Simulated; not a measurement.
# Lu on the Ga site in GaP: how the atoms around it move

Lu on the Ga site in GaP, a crystal with space group F4̄3m: charge state −1, in a supercell of 54 atoms whose total spin moment was set to 1 μB. The atoms were relaxed with r²SCAN.

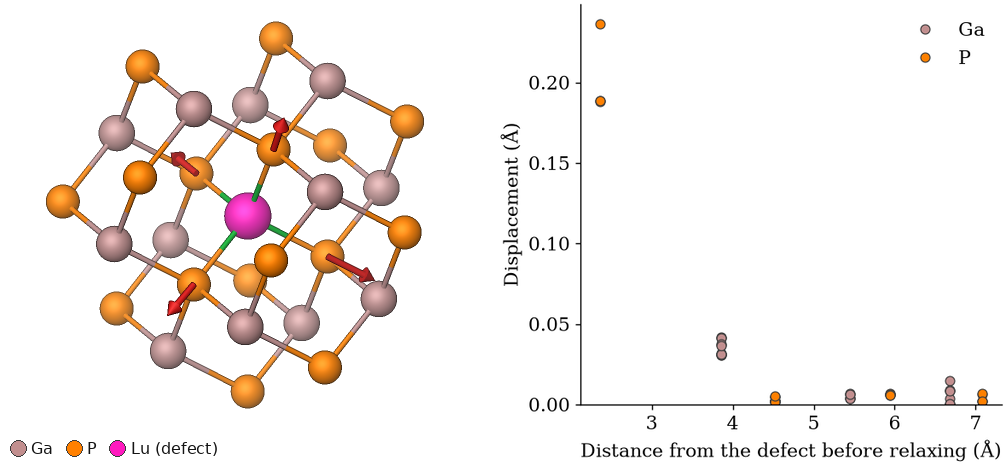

Left: the surroundings of the defect before relaxing, with arrows 6 times as long as the displacements. Right: how far each other atom moves.

The nearest neighbours of the Lu atom are four P. Their distance from it grows from 2.36 to 2.56 Å on average. The largest displacement of another atom is 0.24 Å; beyond 5.8 Å, half the shortest distance between a defect and its periodic image, no atom moves by more than 0.02 Å.

The run (relaxation of atoms, r2SCAN, spin-polarised, LuGa26P27, 54 atoms, charge -1, k-mesh 2×2×2, cutoff 500 eV) took 34 min on 4 threads of Arm Neoverse V1, shared host.
